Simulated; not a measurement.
# SiN+ (triplet): correlated methods under varied settings at distance Si1–N2 = 3.251 Å

What do other methods and options give for SiN+ (triplet) at this geometry, and how long do they take?

The runs use an electronic-structure code, Gaussian basis; the settings change from run to run.

19 further runs of the same task are left out: 4 for a known fault of the program, 13 that didn't finish, 2 set aside as unsound or not needed. Runs told in other sessions of the task aren't counted.

**1. The system**

The geometry derives from a PBE0/def2-TZVP stationary point (not a proven minimum). One bond is set to the value named and the two fragments are kept rigid.

2 atoms, charge 1, spin multiplicity 3.

Atoms are counted from 1 here; the program's logs count them from 0.

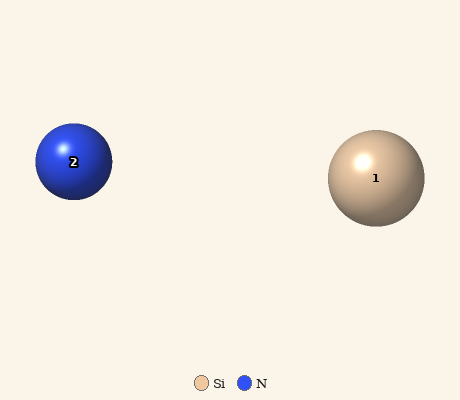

The geometry (silicon light orange, nitrogen blue); atoms are numbered from 1 in the order of the file.

**2. HF (ROHF)/6-31G***

in.yaml

```yaml
crystal:
  periodic: [false, false, false]
  atoms:
    - {symbol: Si, position_ang: [0.000000, 0.000000, 0.000000]}
    - {symbol: N, position_ang: [0.000000, 0.000000, 3.251000]}
basis:
  gaussian: {orbitals: "6-31G*", fitting: {mean_field: def2-universal-jkfit}}
total_charge: 1
magnetization: {spin_polarized: false, initial_magnetization: 2}
hamiltonian: {xc: hf}
output: {orbitals: {seedname: orbitals}}
```

Run with:

```bash
dft run in.yaml --threads 1 --pin off --events-out ev --progress --plain --max-ram 2393MiB
```

Standard output:

```text
Functional definition: HF
  name "HF"
  cite "Fock, Z. Phys. 61, 126 (1930) doi:10.1007/BF01340294"
  parent pbe
  exchange = exact_x
  correlation = 0
205 factors; integrals over basis functions are off by at most 3.6e-2 eV
mean field evaluation 1: about -9319.0625 eV, gradient 3.6e1 eV
mean field evaluation 2: about -9249.2725 eV, gradient 7.3e1 eV
mean field evaluation 4: about -9309.3989 eV, gradient 5.5e1 eV
mean field evaluation 8: about -9320.7566 eV, gradient 2.9e1 eV
mean field evaluation 16: about -9327.4677 eV, gradient 4.7e0 eV
mean field evaluation 32: about -9321.2822 eV, gradient 2.7e1 eV
mean field evaluation 64: about -9327.7353 eV, gradient 9.4e-2 eV
mean field evaluation 96: about -9321.3120 eV, gradient 1.2e1 eV
mean field evaluation 128: about -9328.0288 eV, gradient 5.0e-1 eV
mean field evaluation 160: about -9327.3894 eV, gradient 4.2e0 eV
mean field evaluation 192: about -9328.1647 eV, gradient 2.4e0 eV
mean field evaluation 224: about -9327.8596 eV, gradient 2.9e-1 eV
mean field evaluation 256: about -9328.1909 eV, gradient 4.5e-2 eV
mean field evaluation 288: about -9327.8496 eV, gradient 2.0e-1 eV
mean field evaluation 320: about -9326.5182 eV, gradient 6.5e0 eV
mean field -9328.21375065 eV, -342.8055324462 hartree, gradient 2.4e-6 eV, S^2 2.000000; 7 other end points of the search recorded, 0 dependent functions left out
reference -9328.21375065 eV, -342.8055324462 hartree; 11, 9 occupied and 23, 25 virtual orbitals, 205 factors
Total energy: -9328.21375065 eV, -342.8055324462 hartree
```

It took 0.72 s on 1 thread of Arm Neoverse V1, shared host.

**3. CASSCF(4,8)/6-31G**

in.yaml

```yaml
crystal:
  periodic: [false, false, false]
  atoms:
    - {symbol: Si, position_ang: [0.000000, 0.000000, 0.000000]}
    - {symbol: N, position_ang: [0.000000, 0.000000, 3.251000]}
basis:
  gaussian: {orbitals: 6-31G}
total_charge: 1
magnetization: {spin_polarized: false, initial_magnetization: 2}
correlation: {active_space: {window: {electrons: 4, orbitals: 8}, states: [{multiplicity: 3, weights: [0.5, 1, 1]}, {multiplicity: 5, weights: [1]}], root: 1}}
```

The command is unchanged.

Standard output (excerpt; [...] marks lines left out):

```text
Functional definition: HF
  name "HF"
  cite "Fock, Z. Phys. 61, 126 (1930) doi:10.1007/BF01340294"
  parent pbe
[...]
443 factors; integrals over basis functions are off by at most 4.9e-8 eV
[...]
mean field -9328.15357137 eV, -342.8033208981 hartree, gradient 2.4e-6 eV, S^2 2.000000; 23 other end points of the search recorded, 0 dependent functions left out
reference -9328.15357137 eV, -342.8033208981 hartree; 11, 9 occupied and 11, 13 virtual orbitals, 443 factors
state -9331.76381433 eV, -342.9359948800 hartree
state -9331.76359193 eV, -342.9359867068 hartree
state -9331.75224372 eV, -342.9355696679 hartree
state -9331.76802400 eV, -342.9361495825 hartree
Total energy: -9331.76359193 eV, -342.9359867068 hartree
```

Run time: 6.5 s. Hardware: 1 thread of Arm Neoverse V1, shared host.

From the report: 784 determinants; active occupations (of the averaged states) 1.03, 1.00, 1.00, 0.43, 0.28, 0.26, 0.00, 0.00.

**4. BCCD(T)/cc-pVDZ**

in.yaml

```yaml
crystal:
  periodic: [false, false, false]
  atoms:
    - {symbol: Si, position_ang: [0.000000, 0.000000, 0.000000]}
    - {symbol: N, position_ang: [0.000000, 0.000000, 3.251000]}
basis:
  gaussian: {orbitals: cc-pVDZ}
total_charge: 1
magnetization: {spin_polarized: false, initial_magnetization: 2}
hamiltonian: {xc: {name: PBE}}
correlation: {method: bccd_t, electrons: outside_noble_gas, diis_vectors: 1}
output: {forces: true}
```

Same command.

Standard output (excerpt; [...] marks lines left out):

```text
Functional definition: PBE
  name "PBE"
  cite "Perdew, Burke & Ernzerhof, Phys. Rev. Lett. 77, 3865 (1996) doi:10.1103/PhysRevLett.77.3865"
  parent pbe
[...]
321 factors; integrals over basis functions are off by at most 7.4e-4 eV
[...]
mean field -9344.96286635 eV, -343.4210510952 hartree, gradient 3.2e-6 eV, S^2 2.000000; 9 other end points of the search recorded, 0 dependent functions left out
[...]
unrestricted determinant -9332.51826031 eV, -342.9637202582 hartree, S^2 3.0165
6 core orbitals not correlated: weight in the atoms' cores, before any rotation towards them, 1.000 or more for the frozen orbitals, at most 0.000 for the correlated occupied ones
reference -9327.93510728 eV, -342.7952924912 hartree; 5, 3 occupied and 21, 23 virtual orbitals, 321 factors
second order -5.88910397 eV of doubles, -0.58581621 eV of singles
cycle   1  -5.90654545 eV  change    -1.3e0 eV  update   1.3e-1
[...]
cycle  87  -8.30581041 eV  change    7.0e-8 eV  update   1.3e-7
perturbative correction -0.04519256 eV, -0.0016607959 hartree
WARN: these amplitudes may be one of several solutions (largest doubles amplitude 0.09, level shift 7.38 eV)
[...]
Total energy: -9336.28611026 eV, -343.1021861899 hartree
Atom 0 at     0.000000     0.000000     0.000000 Å, force     0.000000    -0.000000     0.112214 eV/Å
Atom 1 at     0.000000     0.000000     3.251000 Å, force    -0.000000     0.000000    -0.112214 eV/Å
Dipole moment:    -0.000000    -0.000000    -0.983986 e Å
```

It took 7 s on 1 thread of Arm Neoverse V1, shared host.

From the report: correlation -8.3510 eV; largest double amplitude 0.09. The report flags that the cluster equations may have other roots.

**5. BCCD on UHF/STO-3G**

in.yaml

```yaml
crystal:
  periodic: [false, false, false]
  atoms:
    - {symbol: Si, position_ang: [0.000000, 0.000000, 0.000000]}
    - {symbol: N, position_ang: [0.000000, 0.000000, 3.251000]}
basis:
  gaussian: {orbitals: STO-3G}
total_charge: 1
magnetization: {spin_polarized: true, initial_magnetization: 2}
correlation: {method: bccd, electrons: all, diis_vectors: 12}
scf: {lower_state_search: off}
output: {forces: true}
```

Launched as before.

Standard output (excerpt; [...] marks lines left out):

```text
Functional definition: HF
  name "HF"
  cite "Fock, Z. Phys. 61, 126 (1930) doi:10.1007/BF01340294"
  parent pbe
[...]
150 factors; integrals over basis functions are off by at most 2.3e-5 eV
[...]
mean field -9226.03973883 eV, -339.0507067677 hartree, gradient 3.0e-6 eV, S^2 3.000072; 0 other end points of the search recorded, 0 dependent functions left out
reference -9226.03973883 eV, -339.0507067677 hartree; 11, 9 occupied and 3, 5 virtual orbitals, 150 factors
second order -0.47685614 eV of doubles, -0.00000000 eV of singles
cycle   1  -0.65871128 eV  change   -1.8e-1 eV  update   4.7e-2
[...]
cycle  39  -0.79420085 eV  change   -4.5e-9 eV  update   1.3e-8
[...]
Total energy: -9226.83393968 eV, -339.0798931106 hartree
Atom 0 at     0.000000     0.000000     0.000000 Å, force     0.000000    -0.000000     0.135504 eV/Å
Atom 1 at     0.000000     0.000000     3.251000 Å, force     0.000000    -0.000000    -0.135504 eV/Å
Dipole moment:    -0.000000     0.000000    -1.019569 e Å
Checks for a lower state left out: starts, cluster_reference, orbital_swaps, neighbouring_geometries, increment
```

Run time: 0.93 s. Hardware: 1 thread of Arm Neoverse V1, shared host.

From the report: ⟨S²⟩ of the determinant 3.000 (pure triplet: 2.00); correlation -0.7942 eV; largest double amplitude 0.12. The determinant of BCCD (⟨S²⟩ 3.00) is far from a pure spin state, so its energy mixes those of several spin states; that is harmless only where they are near-degenerate.

**6. NEVPT4(SD)(12,8)/6-31G**

in.yaml

```yaml
crystal:
  periodic: [false, false, false]
  atoms:
    - {symbol: Si, position_ang: [0.000000, 0.000000, 0.000000]}
    - {symbol: N, position_ang: [0.000000, 0.000000, 3.251000]}
basis:
  gaussian: {orbitals: 6-31G}
total_charge: 1
magnetization: {spin_polarized: false, initial_magnetization: 2}
correlation: {method: fic_nevpt4_sd, electrons: all, active_space: {window: {electrons: 12, orbitals: 8}}}
```

Same command.

Standard output (excerpt; [...] marks lines left out):

```text
Functional definition: HF
  name "HF"
  cite "Fock, Z. Phys. 61, 126 (1930) doi:10.1007/BF01340294"
  parent pbe
[...]
272 factors; integrals over basis functions are off by at most 1.8e-4 eV
[...]
mean field -9328.15350225 eV, -342.8033183582 hartree, gradient 2.3e-6 eV, S^2 2.000000; 22 other end points of the search recorded, 0 dependent functions left out
reference -9328.15350225 eV, -342.8033183582 hartree; 11, 9 occupied and 11, 13 virtual orbitals, 272 factors
state -9331.64612117 eV, -342.9316697362 hartree
state -9331.64612117 eV, -342.9316697362 hartree; corrected -9333.47577088 eV, -342.9989081226 hartree
state -9328.55722052 eV, -342.8181547309 hartree
state -9328.55722052 eV, -342.8181547309 hartree; corrected -9330.62275352 eV, -342.8940616686 hartree
state -9331.64612117 eV, -342.9316697362 hartree; corrected -9333.47577088 eV, -342.9989081226 hartree
WARN: 3 active orbitals are nearly empty or full. The corrections depend on them more than the energy does, and are more stable in an active space without them
Total energy: -9333.47577088 eV, -342.9989081226 hartree
```

Wall time 8.5 s (1 thread of Arm Neoverse V1, shared host).

From the report: 144 determinants; active occupations 2.00, 2.00, 2.00, 2.00, 1.06, 1.00, 1.00, 0.94. The report marks this result as in doubt.

**7. NEVPT2(4,5)/cc-pVDZ**

in.yaml

```yaml
crystal:
  periodic: [false, false, false]
  atoms:
    - {symbol: Si, position_ang: [0.000000, 0.000000, 0.000000]}
    - {symbol: N, position_ang: [0.000000, 0.000000, 3.251000]}
basis:
  gaussian: {orbitals: cc-pVDZ}
total_charge: 1
magnetization: {spin_polarized: false, initial_magnetization: 2}
correlation: {method: sc_nevpt2, electrons: outside_noble_gas, active_space: {window: {electrons: 4, orbitals: 5}}}
```

Same command.

Standard output (excerpt; [...] marks lines left out):

```text
Functional definition: HF
  name "HF"
  cite "Fock, Z. Phys. 61, 126 (1930) doi:10.1007/BF01340294"
  parent pbe
[...]
321 factors; integrals over basis functions are off by at most 7.4e-4 eV
[...]
mean field -9328.87730656 eV, -342.8299176759 hartree, gradient 1.6e-6 eV, S^2 2.000000; 24 other end points of the search recorded, 0 dependent functions left out
reference -9328.87730656 eV, -342.8299176759 hartree; 11, 9 occupied and 21, 23 virtual orbitals, 321 factors
state -9332.32504468 eV, -342.9566197149 hartree
state -9332.32504468 eV, -342.9566197149 hartree; corrected -9335.43503077 eV, -343.0709095956 hartree
state -9329.67250625 eV, -342.8591407254 hartree
state -9329.67250625 eV, -342.8591407254 hartree; corrected -9332.57742781 eV, -342.9658946240 hartree
state -9332.32504468 eV, -342.9566197149 hartree; corrected -9335.43503077 eV, -343.0709095956 hartree
state -9329.49204815 eV, -342.8525090127 hartree
state -9329.49204815 eV, -342.8525090127 hartree; corrected -9332.41028137 eV, -342.9597521055 hartree
state -9332.32504468 eV, -342.9566197149 hartree; corrected -9335.43503077 eV, -343.0709095956 hartree
state -9329.63227163 eV, -342.8576621306 hartree
state -9329.63227163 eV, -342.8576621306 hartree; corrected -9332.48800782 eV, -342.9626084997 hartree
state -9332.32504468 eV, -342.9566197149 hartree; corrected -9335.43503077 eV, -343.0709095956 hartree
state -9329.48149050 eV, -342.8521210261 hartree
state -9329.48149050 eV, -342.8521210261 hartree; corrected -9333.56242863 eV, -343.0020927362 hartree
state -9332.32504468 eV, -342.9566197149 hartree; corrected -9335.43503077 eV, -343.0709095956 hartree
state -9329.43267740 eV, -342.8503271778 hartree
state -9329.43267740 eV, -342.8503271778 hartree; corrected -9332.37942108 eV, -342.9586180107 hartree
state -9332.32504468 eV, -342.9566197149 hartree; corrected -9335.43503077 eV, -343.0709095956 hartree
[...]
Total energy: -9335.43503077 eV, -343.0709095956 hartree
```

Run time: 8.5 s. Hardware: 1 thread of Arm Neoverse V1, shared host.

From the report: 100 determinants; active occupations 1.06, 1.00, 1.00, 0.94, 0.00.

**8. MP2 on UHF/STO-3G**

in.yaml

```yaml
crystal:
  periodic: [false, false, false]
  atoms:
    - {symbol: Si, position_ang: [0.000000, 0.000000, 0.000000]}
    - {symbol: N, position_ang: [0.000000, 0.000000, 3.251000]}
basis:
  gaussian: {orbitals: STO-3G, fitting: {mean_field: def2-universal-jkfit}}
total_charge: 1
magnetization: {spin_polarized: true, initial_magnetization: 2}
correlation: {method: mp2, electrons: all}
```

The command is unchanged.

Standard output:

```text
Functional definition: HF
  name "HF"
  cite "Fock, Z. Phys. 61, 126 (1930) doi:10.1007/BF01340294"
  parent pbe
  exchange = exact_x
  correlation = 0
205 factors; integrals over basis functions are off by at most 7.5e-3 eV
mean field evaluation 1: about -9210.7761 eV, gradient 7.8e0 eV
mean field evaluation 2: about -9126.8431 eV, gradient 5.4e1 eV
mean field evaluation 4: about -9222.2345 eV, gradient 1.1e1 eV
mean field evaluation 8: about -9224.6241 eV, gradient 7.9e0 eV
mean field evaluation 16: about -9226.0222 eV, gradient 1.4e-3 eV
mean field evaluation 32: about -9226.0494 eV, gradient 1.4e-1 eV
mean field evaluation 64: about -9210.7761 eV, gradient 7.8e0 eV
mean field -9226.04954499 eV, -339.0510671374 hartree, gradient 9.3e-7 eV, S^2 3.000072; 9 other end points of the search recorded, 0 dependent functions left out
reference -9226.04954499 eV, -339.0510671374 hartree; 11, 9 occupied and 3, 5 virtual orbitals, 205 factors
second order -0.47685604 eV of doubles, -0.00000000 eV of singles
Total energy: -9226.52640103 eV, -339.0685912737 hartree
```

Wall time 0.18 s (1 thread of Arm Neoverse V1, shared host).

From the report: ⟨S²⟩ of the determinant 3.000 (pure triplet: 2.00). The determinant of MP2 (⟨S²⟩ 3.00) is far from a pure spin state, so its energy mixes those of several spin states; that is harmless only where they are near-degenerate.

**9. CCSD(T) on ROHF/cc-pVTZ**

in.yaml

```yaml
crystal:
  periodic: [false, false, false]
  atoms:
    - {symbol: Si, position_ang: [0.000000, 0.000000, 0.000000]}
    - {symbol: N, position_ang: [0.000000, 0.000000, 3.251000]}
basis:
  gaussian: {orbitals: cc-pVTZ}
total_charge: 1
magnetization: {spin_polarized: false, initial_magnetization: 2}
correlation: {method: ccsd_t, electrons: outside_noble_gas}
accuracy: high
```

The command is unchanged.

Standard output (excerpt; [...] marks lines left out):

```text
Functional definition: HF
  name "HF"
  cite "Fock, Z. Phys. 61, 126 (1930) doi:10.1007/BF01340294"
  parent pbe
[...]
807 factors; integrals over basis functions are off by at most 3.3e-9 eV
[...]
mean field -9329.30729359 eV, -342.8457194077 hartree, gradient 1.8e-8 eV, S^2 2.000000; 32 other end points of the search recorded, 0 dependent functions left out
[...]
determinant -9329.30729359 eV, -342.8457194077 hartree, with singles and doubles -9335.06197308 eV, -343.0571999785 hartree
determinant -9329.28402911 eV, -342.8448644541 hartree, with singles and doubles -9335.03088831 eV, -343.0560576343 hartree
determinant -9329.09925868 eV, -342.8380742658 hartree, with singles and doubles -9336.60029791 eV, -343.1137323733 hartree
determinant -9328.99615555 eV, -342.8342852958 hartree, with singles and doubles -9334.62778280 eV, -343.0412437798 hartree
[...]
determinant -9329.09925868 eV, -342.8380742658 hartree, with singles and doubles -9336.48070567 eV, -343.1093374394 hartree
determinant -9329.09925868 eV, -342.8380742658 hartree, with singles and doubles -9337.45317870 eV, -343.1450751642 hartree
unrestricted determinant -9332.94337709 eV, -342.9793430120 hartree, S^2 3.0215
6 core orbitals not correlated: weight in the atoms' cores, before any rotation towards them, 1.000 or more for the frozen orbitals, at most 0.000 for the correlated occupied ones
reference -9329.09925868 eV, -342.8380742658 hartree; 5, 3 occupied and 53, 55 virtual orbitals, 807 factors
second order -5.77235285 eV of doubles, -0.15796933 eV of singles
cycle   1  -8.35392081 eV  change   -7.9e-7 eV  update   2.1e-6
[...]
cycle  20  -8.35392004 eV  change   5.5e-10 eV  update  2.9e-10
perturbative correction -0.26265086 eV, -0.0096522412 hartree
WARN: these amplitudes may be one of several solutions (largest doubles amplitude 0.14, level shift 4.80 eV)
Total energy: -9337.71582958 eV, -343.1547274060 hartree
```

Run time: 33 s. Hardware: 1 thread of Arm Neoverse V1, shared host; peak memory 0.28 GiB.

From the report: correlation -8.6166 eV; T1 0.255; largest double amplitude 0.14. The report flags that the cluster equations may have other roots.

**10. CCSDT on UHF/aug-cc-pVDZ**

in.yaml

```yaml
crystal:
  periodic: [false, false, false]
  atoms:
    - {symbol: Si, position_ang: [0.000000, 0.000000, 0.000000]}
    - {symbol: N, position_ang: [0.000000, 0.000000, 3.251000]}
basis:
  gaussian: {orbitals: aug-cc-pVDZ}
total_charge: 1
magnetization: {spin_polarized: true, initial_magnetization: 2}
correlation: {method: ccsdt, electrons: outside_noble_gas}
```

The command is unchanged.

Standard output (excerpt; [...] marks lines left out):

```text
Functional definition: HF
  name "HF"
  cite "Fock, Z. Phys. 61, 126 (1930) doi:10.1007/BF01340294"
  parent pbe
[...]
867 factors; integrals over basis functions are off by at most 1.9e-7 eV
[...]
mean field -9332.58291746 eV, -342.9660963646 hartree, gradient 2.5e-6 eV, S^2 3.020067; 19 other end points of the search recorded, 0 dependent functions left out
determinant -9332.58291746 eV, -342.9660963646 hartree, with singles and doubles -9336.56987874 eV, -343.1126144895 hartree
determinant -9332.51524791 eV, -342.9636095548 hartree, with singles and doubles -9336.53534553 eV, -343.1113454172 hartree
determinant -9330.97595432 eV, -342.9070415585 hartree, with singles and doubles -9335.44712161 eV, -343.0713539259 hartree
determinant -9330.97593617 eV, -342.9070408916 hartree, with singles and doubles -9335.45899732 eV, -343.0717903502 hartree
[...]
determinant -9329.16490449 eV, -342.8404867048 hartree, with singles and doubles -9333.81390197 eV, -343.0113342112 hartree
determinant -9332.58291746 eV, -342.9660963646 hartree, with singles and doubles -9336.59337622 eV, -343.1134780056 hartree
determinant -9332.51524791 eV, -342.9636095548 hartree, with singles and doubles -9336.56397712 eV, -343.1123976087 hartree
determinant -9328.88210064 eV, -342.8300938553 hartree, with singles and doubles -9335.27562603 eV, -343.0650515794 hartree
6 core orbitals not correlated: weight in the atoms' cores, before any rotation towards them, 1.000 or more for the frozen orbitals, at most 0.000 for the correlated occupied ones
reference -9332.58291746 eV, -342.9660963646 hartree; 5, 3 occupied and 39, 41 virtual orbitals, 867 factors
second order -3.03235369 eV of doubles, -0.00000000 eV of singles
cycle   1  -3.70297067 eV  change   -6.7e-1 eV  update   7.0e-2
[...]
cycle  43  -4.08761899 eV  change    5.9e-8 eV  update   9.3e-7
Total energy: -9336.67053645 eV, -343.1163135920 hartree
```

Run time: 33 s. Hardware: 1 thread of Arm Neoverse V1, shared host.

From the report: ⟨S²⟩ of the determinant 3.020 (pure triplet: 2.00); correlation -4.0876 eV; T1 0.011; largest double amplitude 0.10. The determinant of CCSDT (⟨S²⟩ 3.02) is far from a pure spin state, so its energy mixes those of several spin states; high orders of coupled cluster remove much of that, low ones don't.

**11. All runs side by side**

 † marks a result that the program doubts.

| level | correlated | functions | energy (eV) | time |
| --- | --- | --- | --- | --- |
| HF (ROHF)/6-31G* |  | 34 | -9328.2138 | 0.72 s |
| CASSCF(4,8)/6-31G (excited root 1 of an average) |  | 22 | -9331.7636 | 6.5 s |
| BCCD(T)/cc-pVDZ (on PBE orbitals) † | outside noble gas | 32 | -9336.2861 | 7 s |
| BCCD on UHF/STO-3G | all | 14 | -9226.8339 | 0.93 s |
| NEVPT4(SD)(12,8)/6-31G † | all | 22 | -9333.4758 | 8.5 s |
| NEVPT2(4,5)/cc-pVDZ | outside noble gas | 32 | -9335.4350 | 8.5 s |
| MP2 on UHF/STO-3G | all | 14 | -9226.5264 | 0.18 s |
| CCSD(T) on ROHF/cc-pVTZ † | outside noble gas | 64 | -9337.7158 | 33 s |
| CCSDT on UHF/aug-cc-pVDZ | outside noble gas | 50 | -9336.6705 | 33 s |

**12. Outcome**

| quantity | value |
| --- | --- |
| runs | 9 |
| quickest | MP2 on UHF/STO-3G, 0.18 s |
| slowest | CCSD(T) on ROHF/cc-pVTZ †, 33 s |

**Reading.** Total energies in different bases, with other cores or another treatment of relativity can't be set against each other. CCSD(T) on ROHF/cc-pVTZ † took 184 times as long as MP2 on UHF/STO-3G; the jobs differ in more than the method.
